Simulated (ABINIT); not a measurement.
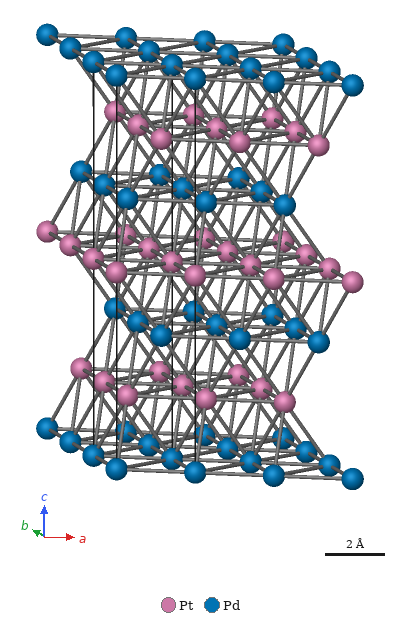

Fig. 1: The structure as given in the input (ball-and-stick view of the cell 3 times as large as that of the calculation, set on its symmetry axes, repeated 3 × 3 × 1, seen at an oblique angle). An atom can appear more than once, as a periodic image.

**Phonon calculation of PdPt (part 1 of 2)**

System: PdPt (2 atoms in the cell).
Method: Kohn-Sham DFT of a periodic cell, PBEsol, PseudoDojo NC SR PBEsol v0.4.1 standard, no spin polarisation (ABINIT 10.8.3).

The structure derives from a Materials Project entry.

## Output
```
.Version 10.8.3 of ABINIT
 DATASET    1 : space group R-3 m (#166); Bravais hR (rhombohedral)
================================================================================
 Values of the parameters that define the memory need for DATASET  1.
     intxc =       0    ionmov =       0      iscf =       7    lmnmax =       8
     lnmax =       8     mgfft =      54  mpssoang =       4    mqgrid =    3001
     natom =       2  nloc_mem =       1    nspden =       1   nspinor =       1
    nsppol =       1      nsym =      12    n1xccc =    2501    ntypat =       2
    occopt =       7   xclevel =       2
       mpw =        2313          nfft =      157464          nkpt =         189
================================================================================
================================================================================

 DATASET    2 : space group R-3 m (#166); Bravais hR (rhombohedral)
================================================================================
 Values of the parameters that define the memory need for DATASET  2 (RF).
     intxc =       0      iscf =       7    lmnmax =       8     lnmax =       8
     mgfft =      54  mpssoang =       4    mqgrid =    3001     natom =       2
  nloc_mem =       1    nspden =       1   nspinor =       1    nsppol =       1
      nsym =      12    n1xccc =    2501    ntypat =       2    occopt =       7
   xclevel =       2
      nfft =      157464          nkpt =         868
================================================================================
================================================================================

--------------------------------------------------------------------------------
------------- Echo of variables that govern the present computation ------------
--------------------------------------------------------------------------------
 -outvars: echo values of preprocessed input variables --------
            acell      1.0000000000E+00  1.0000000000E+00  1.0000000000E+00 Bohr
              amu      1.95080000E+02  1.06420000E+02
             ecut      3.80000000E+01 Hartree
           getwfk1          0
           getwfk2          1
                       outvar_i_n : Printing only first  50 k-points.
              ixc     -116133
           jdtset        1    2
                       outvar_i_n : Printing only first  50 k-points.
           kptopt1          1
           kptopt2          2
         kptrlatt       12    0    0      0   12    0      0    0   12
          kptrlen      6.27419898E+01
            natom           2
            nband1         26
            nband2         26
           nbdbuf1          4
           nbdbuf2          2
           ndtset           2
            ngfft          54      54      54
             nkpt1        189
             nkpt2        868
            nline1          6
            nline2          4
             nqpt1          0
             nqpt2          1
            nstep          80
             nsym          12
           ntypat           2
                       prtocc : prtvol=0, do not print more k-points.
                       prtocc : prtvol=0, do not print more k-points.
           occopt           7
        optdriver1          0
        optdriver2          1
           prtden           0
        prtebands           0
           prteig           0
            prtwf1          1
            prtwf2          0
           rfphon1          0
           rfphon2          1
            rprim      2.6142495733E+00  1.5093376949E+00  8.6178444085E+00
                      -2.6142495733E+00  1.5093376949E+00  8.6178444085E+00
                       0.0000000000E+00 -3.0186753898E+00  8.6178444085E+00
          spgroup         166
           tolvrs1     1.00000000E-15
           tolvrs2     1.00000000E-09
           tolwfr1     1.00000000E-14
           tolwfr2     0.00000000E+00
           tsmear      3.67493222E-03 Hartree
            typat      1  2
                       outvars : Printing only first  50 k-points.
           xangst      0.0000000000E+00  0.0000000000E+00  6.8405502975E+00
                       0.0000000000E+00  0.0000000000E+00  0.0000000000E+00
            xcart      0.0000000000E+00  0.0000000000E+00  1.2926766613E+01
                       0.0000000000E+00  0.0000000000E+00  0.0000000000E+00
             xred      5.0000000000E-01  5.0000000000E-01  5.0000000000E-01
                       0.0000000000E+00  0.0000000000E+00  0.0000000000E+00
            znucl       78.00000   46.00000

================================================================================

 chkinp: Checking input parameters for consistency, jdtset=   1.

 chkinp: Checking input parameters for consistency, jdtset=   2.

================================================================================
== DATASET  1 ==================================================================

--- !DatasetInfo
iteration_state: {dtset: 1, }
dimensions: {natom: 2, nkpt: 189, mband: 26, nsppol: 1, nspinor: 1, nspden: 1, mpw: 2313, }
cutoff_energies: {ecut:  38.0, pawecutdg:  -1.0, }
electrons: {nelect:   3.60000000E+01, charge:   0.00000000E+00, occopt:   7.00000000E+00, tsmear:   3.67493222E-03, }
meta: {optdriver: 0, ionmov: 0, optcell: 0, iscf: 7, paral_kgb: 0, }
...

 Real(R)+Recip(G) space primitive vectors, cartesian coordinates (Bohr,Bohr^-1):
 R(1)=  2.6142496  1.5093377  8.6178444  G(1)=  0.1912595  0.1104237  0.0386794
 R(2)= -2.6142496  1.5093377  8.6178444  G(2)= -0.1912595  0.1104237  0.0386794
 R(3)=  0.0000000 -3.0186754  8.6178444  G(3)=  0.0000000 -0.2208474  0.0386794
 Unit cell volume ucvol=  2.0402499E+02 bohr^3
 Angles (23,13,12)=  3.32728025E+01  3.32728025E+01  3.32728025E+01 degrees

 getcut: wavevector=  0.0000  0.0000  0.0000  ngfft=  54  54  54
         ecut(hartree)=     38.000   => boxcut(ratio)=   2.13233

--- Pseudopotential description ------------------------------------------------
- pspini: atom type   1  psp file is ./Pt.upf
  78.00000  18.00000  180301                  znucl, zion, pspdat
12 -116133 3 -1 1358                          pspcod,pspxc,lmax,lloc,mmax
     nproj     2     2     2     2

- pspini: atom type   2  psp file is ./Pd.upf
  46.00000  18.00000  180301                  znucl, zion, pspdat
12 -116133 2 -1 1238                          pspcod,pspxc,lmax,lloc,mmax
     nproj     2     2     2     0

   1.89764781E+03                                ecore*ucvol(ha*bohr**3)
--------------------------------------------------------------------------------

================================================================================

--- !BeginCycle
iteration_state: {dtset: 1, }
solver: {iscf: 7, nstep: 80, nline: 6, wfoptalg: 0, }
tolerances: {tolwfr: 1.00E-14, tolvrs: 1.00E-15, }
...

     iter   Etot(hartree)      deltaE(h)  residm     vres2
 ETOT  1  -264.84673497862    -2.648E+02 1.043E-01 1.291E+04
 ETOT  2  -263.56898615448     1.278E+00 1.473E-04 5.444E+04
 ETOT  3  -265.35018782535    -1.781E+00 1.519E-02 1.780E+03
 ETOT  4  -265.40772999482    -5.754E-02 4.229E-04 4.394E+02
 ETOT  5  -265.41585240042    -8.122E-03 1.005E-05 1.757E+02
 ETOT  6  -265.42043815865    -4.586E-03 3.584E-05 3.232E+01
 ETOT  7  -265.42142965074    -9.915E-04 4.163E-06 1.386E+00
 ETOT  8  -265.42147337311    -4.372E-05 1.454E-07 4.887E-03
 ETOT  9  -265.42147352040    -1.473E-07 7.280E-10 3.498E-04
 ETOT 10  -265.42147352926    -8.857E-09 6.893E-11 8.900E-05
 ETOT 11  -265.42147353210    -2.839E-09 9.140E-12 2.485E-08
 ETOT 12  -265.42147353209     6.935E-12 2.145E-14 1.157E-10
 ETOT 13  -265.42147353209    -2.672E-12 9.983E-15 1.102E-12
 ETOT 14  -265.42147353209     1.251E-12 9.894E-15 3.641E-13
 ETOT 15  -265.42147353210    -3.013E-12 9.886E-15 1.783E-15
 ETOT 16  -265.42147353210     5.116E-13 9.884E-15 9.909E-17

 At SCF step   16  max residual=  9.88E-15 < tolwfr=  1.00E-14 AND vres2   =  9.91E-17 < tolvrs=  1.00E-15 =>converged.

 Cartesian components of stress tensor (hartree/bohr^3)
  sigma(1 1)=  2.29318072E-04  sigma(3 2)=  0.00000000E+00
  sigma(2 2)=  2.29318071E-04  sigma(3 1)=  0.00000000E+00
  sigma(3 3)=  2.22334381E-04  sigma(2 1)=  0.00000000E+00

--- !ResultsGS
iteration_state: {dtset: 1, }
comment   : Summary of ground state results
lattice_vectors:
- [  2.6142496,   1.5093377,   8.6178444, ]
- [ -2.6142496,   1.5093377,   8.6178444, ]
- [  0.0000000,  -3.0186754,   8.6178444, ]
lattice_lengths: [   9.13125,    9.13125,    9.13125, ]
lattice_angles: [ 33.273,  33.273,  33.273, ] # degrees, (23, 13, 12)
lattice_volume:   2.0402499E+02
convergence: {deltae:  5.116E-13, res2:  9.909E-17, residm:  9.884E-15, diffor: null, }
etotal    :  -2.65421474E+02
entropy   :   0.00000000E+00
fermie    :   5.18569559E-01
cartesian_stress_tensor: # hartree/bohr^3
- [  2.29318072E-04,   0.00000000E+00,   0.00000000E+00, ]
- [  0.00000000E+00,   2.29318071E-04,   0.00000000E+00, ]
- [  0.00000000E+00,   0.00000000E+00,   2.22334381E-04, ]
pressure_GPa:  -6.6783E+00
xred      :
- [  5.0000E-01,   5.0000E-01,   5.0000E-01, Pt]
- [  0.0000E+00,   0.0000E+00,   0.0000E+00, Pd]
cartesian_forces: # hartree/bohr
- [ -0.00000000E+00,  -0.00000000E+00,  -0.00000000E+00, ]
- [ -0.00000000E+00,  -0.00000000E+00,  -0.00000000E+00, ]
force_length_stats: {min:   0.00000000E+00, max:   0.00000000E+00, mean:   0.00000000E+00, }
...

 Integrated electronic density in atomic spheres:
 ------------------------------------------------
 Atom  Sphere_radius  Integrated_density
    1        2.00000         14.44314042
    2        2.00000         15.22817247
================================================================================

 ----iterations are completed or convergence reached----

 Mean square residual over all n,k,spin=   28.647E-16; max=  98.841E-16
 reduced coordinates (array xred) for    2 atoms
       0.500000000000      0.500000000000      0.500000000000
       0.000000000000      0.000000000000      0.000000000000
 rms dE/dt=  0.0000E+00; max dE/dt=  0.0000E+00; dE/dt below (all hartree)
    1       0.000000000000      0.000000000000      0.000000000000
    2       0.000000000000      0.000000000000      0.000000000000

 cartesian coordinates (angstrom) at end:
    1      0.00000000000000     0.00000000000000     6.84055029748836
    2      0.00000000000000     0.00000000000000     0.00000000000000

 cartesian forces (hartree/bohr) at end:
    1     -0.00000000000000    -0.00000000000000    -0.00000000000000
    2     -0.00000000000000    -0.00000000000000    -0.00000000000000
 frms,max,avg= 0.0000000E+00 0.0000000E+00   0.000E+00  0.000E+00  0.000E+00 h/b
```

Run time: the PBEsol phonon run behind this took 17 min (wall time) on 4 MPI ranks of Intel Xeon 6975P-C (Granite Rapids). The host was shared with other jobs.
